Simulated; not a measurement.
# Lattice dynamics of CeH2 (Fm-3m), part 3 of 3

Wanted: phonon frequencies of CeH2 (Fm-3m) and what follows from them.

DFT PBEsol, scalar-relativistic, plane waves, PAW.

So far. Step 8 (Relaxing to small forces for the phonons): The forces vanish by symmetry and the pressure is 0.000 GPa, within the tolerances set. The cell now holds 13.05 Å³/atom. Step 9 (Modes at Γ): Before it was imposed, the acoustic sum rule was missed by 2.5e-5 eV/Å². Small misses are needed for a sound result but don't prove that mesh and cutoff are converged. The lowest optical mode is real, 906 cm⁻¹. The relaxed cell has a = 5.390 Å (conventional setting).

In doubt: a part-filled 4f shell, where there is one, can sit in one of many states, so energies may not be the lowest and differences between runs may mislead; derivatives with an open 4f shell can jump between states, which bears on forces and vibrations.

### 10. Phonons on a q mesh

Stability and thermal properties need the whole zone. Linear response on a 4×4×4 q mesh gives force constants as far as a supercell of that size would.

input.yaml

```yaml
crystal:
  lattice:
    - [0.0, 2.694884561, 2.694884561]
    - [2.694884561, 0.0, 2.694884561]
    - [2.694884561, 2.694884561, 0.0]
  atoms:
    - { symbol: Ce, position: [0.0, 0.0, 0.0], spin: 0.67 }
    - { symbol: H, position: [0.25, 0.25, 0.25] }
    - { symbol: H, position: [0.75, 0.75, 0.75] }
kpoints:
  mp_grid: { grid: [16, 16, 16] }
hamiltonian:
  xc: pbesol
scf:
  occupations: { method: gaussian, width: 0.15 }
output:
  eigenvalues: true
  populations: true
magnetization:
  spin_polarized: true
phonons:
  method: dfpt
  qmesh: [4, 4, 4]
  temperatures: { t_max: 1000, t_step: 50 }
  qpath:
    path:
      - [[0.0, 0.0, 0.0], [0.5, 0.0, 0.5], [0.625, 0.25, 0.625]]
      - [[0.375, 0.375, 0.75], [0.0, 0.0, 0.0], [0.5, 0.5, 0.5], [0.5, 0.25, 0.75], [0.5, 0.0, 0.5]]
    npoints: 10
```

The run is started by

```console
> dft run input.yaml --threads 4 --pin off --max-ram 14336MiB --backend cpu --events-out ev --progress --plain --runs-dir out
```

Numbers of over 12 decimals in the logs are rounded to 6 here.

Log:

```text
[...]
Warning: phonons: the dynamical matrix that this run interpolates holds no multipole term above the dipole-dipole one, and a site of this crystal is no centre of inversion, so its interpolated transverse optical and acoustic branches and sound speeds can stay off near Gamma, and the density of states and the thermodynamics with them. What a run solves at a wave vector of phonons.qpoints, Gamma apart, where the deck admits one, is free of this, and under fd what a larger phonons.supercell samples
[...]
Crystal: 3 atoms, lattice volume = 39.143 Å³
Basis set: ecut = 420 eV, 749 PW (Γ), exchange–correlation on 54×54×54 points (8 copies of the dense FFT grid, shifted against one another)
Bands: 17, of which v1, the nominal top of the filled ones, is band 7 counted from 1 (6 counted from 0)
Symmetry: 48 space group operations
[...]
k-points: 145 of 4096
[...]
Starting moments: Σ|m| = 0.67 μB on 1 of 3 sites
[...]
SCF 1 converged in 12 iterations: F = -6517.659952 eV  dr2 = 1.71e-9
[...]
SCF iter   7: F=-6517.659952 eV  HF=-6517.659952 eV  |F-HF|=2.73e-12  |Δ(HF+E_count)|=    0.00e0  Δρ=2.94e-8 (↑2.94e-8 ↓7.15e-9)  dr2=3.75e-13  dr2_m=5.69e-14  M=0.726 μB ∫|m|=0.741 μB  ethr=1.00e-12  ⟨swp⟩=3.6  Hψ=15938  notcnv=0
SCF 2 converged in 7 iterations: F = -6517.659952 eV  dr2 = 3.75e-13
[...]
SCF iter   3: F=-6517.659952 eV  HF=-6517.659952 eV  |F-HF|=5.46e-12  |Δ(HF+E_count)|=  1.18e-11  Δρ=1.27e-7 (↑1.27e-7 ↓4.80e-8)  dr2=6.32e-12  dr2_m=8.06e-13  M=0.726 μB ∫|m|=0.741 μB  ethr=1.00e-12  ⟨swp⟩=2.7  Hψ=14429  notcnv=0
SCF 3 converged in 3 iterations: F = -6517.659952 eV  dr2 = 6.32e-12
phonons: the bands overlap, so this run is a metal and interpolates without the dipole-dipole term. If the crystal is really an insulator or semiconductor, its LO-TO splitting is missing
NSCF: frozen V_eff on 145 k-points
[...]
DFPT response loops at q = (0, 0, 0) (fractional): preconditioner auto → Kerker (q_TF=auto, 2.299 Å⁻¹) (partly filled bands, converged f_vac=0.004); β = 1.00, the filter's whole step (`scf.mixing.beta` (0.30) is not read by the response loops under this deck's `scf.mixing.preconditioner`; to damp them name `kerker` or `kerker_dos`, under which they read `scf.mixing.beta`, and type it under 1.00, their step now; both keys bind the ground state too); Broyden in place of MSR1
[...]
phonons.qmesh, q = [0.0000, 0.2500, -0.5000]: its response loops start from zero, take more passes and end by a threshold: the memory limit or budget leaves too little room for the subspace of the ground state's own states beside the solves, or none could be made (phonons.method)
[...]
SCF converged after 7 iterations
Magnetization: 0.7262 μB (7.3631 up, 6.6369 down)
Absolute magnetization: 0.7410 μB (∫|ρ↑−ρ↓|, with the PAW one-centre terms)
[...]
Per-site moments (μB) at R_I (Å): [(0.607879, 0.962708), (0.00177891, 0.962708), (0.00177891, 0.962708)]
Free energy (F): -6517.659952 eV
[...]
Internal energy: -6517.578046 eV  (E = F + TS)
E sigma→0 (E₀):  -6517.618999 eV
Entropy (-TS):   -0.081907 eV (-27.302 meV/atom)
Fermi energy:    10.918046 eV
[...]
--- Band table (eV; the first three rows and the last of 290) ---
  k-point 0 ↑: bands = [... 3 lower, -6.0794, 4.1893, 8.2787, 11.0610, 11.0610, 11.0610, 11.3426, 11.3426, ... 6 higher]
  k-point 1 ↑: bands = [... 3 lower, -6.0849, 4.2911, 8.1540, 11.0503, 11.0650, 11.0650, 11.2906, 11.2906, ... 6 higher]
  k-point 2 ↑: bands = [... 3 lower, -6.1005, 4.5718, 7.8595, 11.0209, 11.0771, 11.0771, 11.2028, 11.2028, ... 6 higher]
  k-point 144 ↓: bands = [... 3 lower, -6.2328, 7.1106, 7.1106, 10.2162, 11.2592, 11.5269, 11.5269, 11.5920, ... 6 higher]
--- Phonons (Γ-DFPT): 2 representative perturbations + reference (Σ response iterations 6) ---
  ASR residual: 2.173e-5 → 0.000e0 eV/Å²; symmetrization residual: 2.740e-7 eV/Å²
  ASR residual per site (eV/Å²): 2.17e-5 1.59e-6 1.59e-6
  Γ frequencies (cm⁻¹): 0.00 0.00 0.00 906.37 906.37 906.37 1006.16 1006.16 1006.16
--- Phonons (arbitrary-q DFPT): 8 irreducible q on the 4×4×4 mesh ---
  q = [0.0000, 0.0000, 0.0000] (star 1, of the zone-centre solve; hermiticity 9.13e-8, symmetrization 3.30e-13): -0.00 -0.00 0.00 906.37 906.37 906.37 1006.16 1006.16 1006.16
  q = [0.0000, 0.0000, 0.2500] (star 8, 2 solved perturbations on 2176 of 4096 k-point pairs; hermiticity 3.74e-8, symmetrization 5.38e-13): 50.13 50.13 106.80 895.61 895.61 925.58 973.49 998.30 998.30
[...]
q = [0.0000, 0.2500, 0.2500] (star 6, 4 solved perturbations in 3616 linear systems a pass and spin channel, the states on 1160 of 4096 k-point pairs; hermiticity 3.35e-8, symmetrization 9.04e-14): 78.69 78.69 107.06 891.90 891.90 948.58 949.67 994.38 994.38
[...]
sum rule: each row above includes the acoustic sum rule's correction from the zone centre's row sums; it moved no ω² by more than (0.65 cm⁻¹)²
  mesh force constants: q→R imaginary residual 1.97e-18; ASR residual 2.173e-5 → 0.000e0 eV/Å²; symmetrization residual 4.441e-15 eV/Å²
  interpolated dispersion: 62 rows × 9 modes
  density of states and harmonic sums: on the 20×20×20 q-mesh, interpolated from the force constants of a 4×4×4 supercell (no non-analytic term)
  largest difference from the sums on the solved wave vectors: F 1.29e-2 eV, S 1.70e-5 and C_V 4.01e-6 eV/K
  zero-point energy: 0.367913 eV/cell   skipped modes (ω ≤ 0): 3   left out of the sums: 4.17e-5 of the cell's modes: C_V's classical limit lies that fraction below 3 k_B per atom; for a crystal, a wire or a layer, F and S can be off by more, and a phonons.interpolated_qmesh denser along its periods is the remedy for the sampling
--- Löwdin populations: 3 sites ---
  site symbol       q [e]    m [muB]
     0     Ce     11.7472     0.7341
     1      H      1.1122    -0.0059
     2      H      1.1122    -0.0059
  spilling = 0.002024 (of n_electrons = 14.000000)
```

Wall time 22 min (4 threads of Intel Xeon Platinum 8488C (Sapphire Rapids), shared host); peak memory 8.8 GiB.

This step gave:

```yaml
sum_rule_residual_before_enforcement: 2.17e-5 eV/Å²
lowest_frequency_on_the_path: 0 cm⁻¹
highest_frequency_on_the_path_or_at_a_solved_wavevector: 1006 cm⁻¹
mean_frequency: 659.4 cm⁻¹
debye_temperature_second_moment: 1429 K
logarithmic_mean_frequency: 440 cm⁻¹
lowest_mode_on_the_q_mesh_acoustic_modes_at_gamma_apart: 50.13 cm⁻¹
zero_point_energy_per_atom: 122.6 meV
heat_capacity_at_300_k: 11.98 J/(mol atoms K)
vibrational_entropy_at_300_k: 15.81 J/(mol atoms K)
edges_of_the_widest_gap_between_branches_on_path_and_mesh: 154.6, 878.1 cm⁻¹
```

Frequencies (cm⁻¹) solved at each irreducible wavevector; negative means imaginary. Frequencies by wavevector, by row:

```tsv
q in reciprocal lattice units	star	mode 1	mode 2	mode 3	mode 4	mode 5	mode 6	mode 7	mode 8	mode 9
0 0 0	1	0	0	0	906.4	906.4	906.4	1006	1006	1006
0 0 0.25	8	50.1	50.1	106.8	895.6	895.6	925.6	973.5	998.3	998.3
0 0 -0.5	4	71.9	71.9	142.6	890.3	890.3	892.2	975.8	986.9	986.9
0 0.25 0.25	6	78.7	78.7	107.1	891.9	891.9	948.6	949.7	994.4	994.4
0 0.25 -0.5	24	92.5	105.4	139.8	886.9	890.8	912.2	959.7	980.4	980.6
0 0.25 -0.25	12	67.5	111	125	887.2	889.9	936.4	949	981.6	987.6
0 -0.5 -0.5	3	114.8	114.8	154.6	878.1	895.5	895.5	970.4	970.4	977.1
0.25 -0.5 -0.25	6	94.8	135.5	135.5	883.3	888.4	933.1	933.1	960.7	990.4
```

Interpolated from a 4×4×4 q mesh. The phonon branches at the labelled points (cm⁻¹):

```tsv
point	branch 1	branch 2	branch 3	branch 4	branch 5	branch 6	branch 7	branch 8	branch 9
Γ	0	0	0	906	906	906	1006	1006	1006
X	115	115	155	878	896	896	970	970	977
U	99	122	143	888	892	909	940	975	988
jump to K	99	122	143	888	892	909	940	975	988
Γ	0	0	0	906	906	906	1006	1006	1006
L	72	72	143	890	890	892	976	987	987
W	95	136	136	883	888	933	933	961	990
X	115	115	155	878	896	896	970	970	977
```

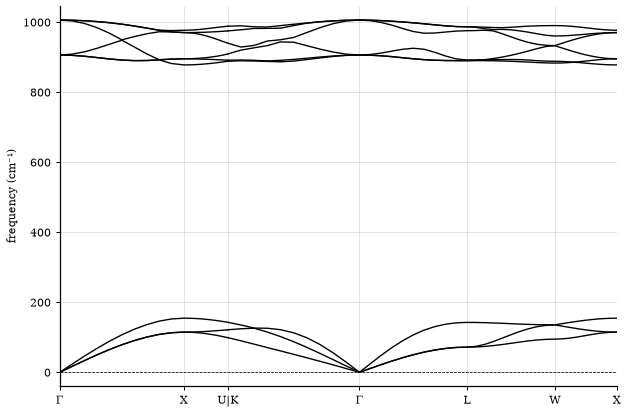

Phonon branches along the path.

The phonon density of states has structure finer than the step of the table below, so its rows give means over 100 cm⁻¹, whole bins alone (the curve runs from 5 to 1005 cm⁻¹). Peaks (cm⁻¹: height): 135.0: 0.0472, 895.0: 0.101, 985.0: 0.103.

Tetrahedra on a 20×20×20 mesh, mean over bins of 10 cm-1. Interpolated from a 4×4×4 q mesh. Table of phonon density of states by wavenumber; means over each step:

```tsv
wavenumber (cm⁻¹)	phonon density of states (1/cm⁻¹/cell)
100	0.0280
200	6.3e-4
300	0
400	0
500	0
600	0
700	0
800	0
900	0.0322
```

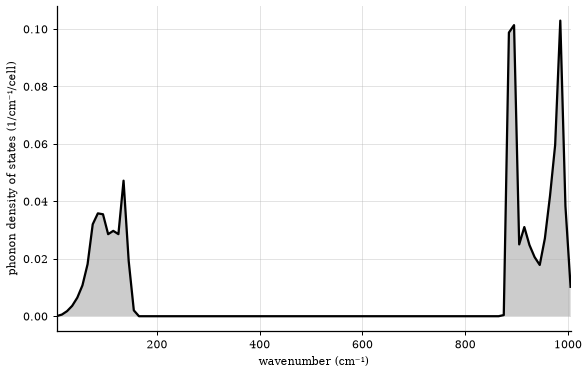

Phonon density of states against wavenumber.

The partial phonon density of states has structure finer than the step of the table below, so its rows give means over 100 cm⁻¹, whole bins alone (the curve runs from -10 to 1046 cm⁻¹). Peaks (cm⁻¹: height): Ce 89.7: 0.0346, 136.2: 0.0357; H 893.5: 0.0944, 979.9: 0.0761.

Phonopy on the run's constants, 19x19x19 mesh, Gaussian sigma 7.5 cm-1. Interpolated from a 4×4×4 q mesh. Partial phonon density of states against wavenumber; means over each step; values in 1/cm⁻¹/cell:

```tsv
wavenumber (cm⁻¹)	Ce	H
100	0.0276	1.9e-4
200	8.2e-4	1.2e-6
300	0	0
400	0	0
500	0	0
600	0	0
700	0	0
800	0	0
900	2.0e-4	0.0321
```

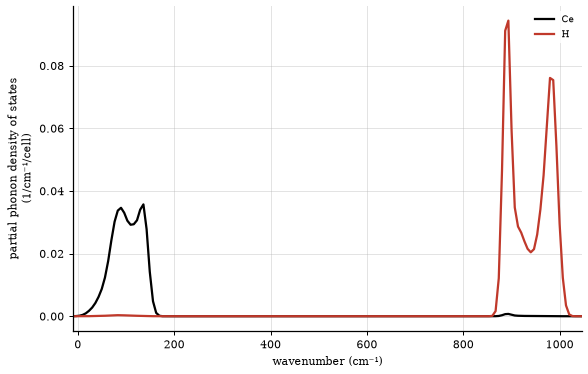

Partial phonon density of states against wavenumber.

Harmonic thermodynamic functions per atom, from the density of states. Interpolated from a 4×4×4 q mesh. Thermodynamic functions, by row:

```tsv
T (K)	F_vib (meV/atom)	S (J/mol-atom/K)	C_V (J/mol-atom/K)
0	122.6	0	0
50	122.3	2.302	4.326
100	120	6.298	6.918
200	110.5	11.66	8.833
300	96.21	15.81	11.98
400	77.79	19.71	15.17
500	55.44	23.37	17.62
600	29.44	26.75	19.36
700	0.1	29.83	20.59
800	-32.29	32.64	21.47
900	-67.47	35.21	22.12
1000	-105.2	37.56	22.61
```

Harmonic mean-square displacement, third of the trace. Interpolated from a 4×4×4 q mesh. Mean square displacements, by row:

```tsv
T (K)	Ce1 U_eq (Å²)	H2 U_eq (Å²)	H3 U_eq (Å²)
0	0.00132	0.01857	0.01857
100	0.00275	0.01967	0.01967
300	0.00753	0.02346	0.02346
600	0.01491	0.03248	0.03248
```

Symmetry leaves 8 wavevectors to solve. The lowest mode among them, the acoustic zeros apart, lies at q = (0, 0, 0.25) and is real, 50.1 cm⁻¹.

### 11. Outcome

```json
{"space group after relaxation (within 0.01 Å)": "Fm-3m", "volume per atom": "13.0 Å³", "electronic character": "no gap on this mesh", "highest optical mode at the zone centre (no LO-TO term)": "1006 cm⁻¹", "lowest optical zone-centre mode": "906 cm⁻¹", "lowest mode on the q mesh (acoustic modes at Γ apart)": "50.1 cm⁻¹", "highest frequency on the path or at a solved wavevector": "1006 cm⁻¹", "zero-point energy per atom": "123 meV", "heat capacity at 300 K": "12.0 J/(mol atoms K)", "vibrational entropy at 300 K": "15.8 J/(mol atoms K)", "Debye temperature (second moment)": "1429 K", "imaginary modes on the 4×4×4 q mesh": "none", "net magnetic moment of the cell as run": "0.726 μB"}
```

The structure is a minimum as far as tested: no mode is imaginary at the 8 irreducible wavevectors of the 4×4×4 mesh, and the softest away from the acoustic zeros lies at 50 cm⁻¹. The optical modes at Γ span 906 to 1006 cm⁻¹. The highest mode in this list at Γ, 1006.2 cm⁻¹, is mostly motion of H (100 % of the kinetic energy). On the path and the mesh, the widest gap between branches runs from 155 to 878 cm⁻¹. The magnetic start carried on was not the lowest tried: another (antiferromagnetic, q = (0.5, 0.5, 0.5)) ended 1.6 meV/atom lower in single points. The magnetic state is the one that the run reached from its starting moments; a lower one was not ruled out. With no gap, or one that is small against the smearing, the frequencies hang on the k mesh and the smearing, most of all near Kohn anomalies. The 4f shell is treated without a U, so valence and screening may be off. Spin-orbit coupling is left out, which can matter for the heavy elements here. These are harmonic frequencies at zero temperature: anharmonic shifts, linewidths and thermal expansion are left out.

[Logs are printed without paths, hosts, clocks, repeated set-up lines and the standing remarks that a program may print on its own settings, such as how far it seeks lower states.]

[Hosts, paths, dates, database ids (printed as entryN), source tags and the programs' standing remarks are cut or masked in the printed files.]
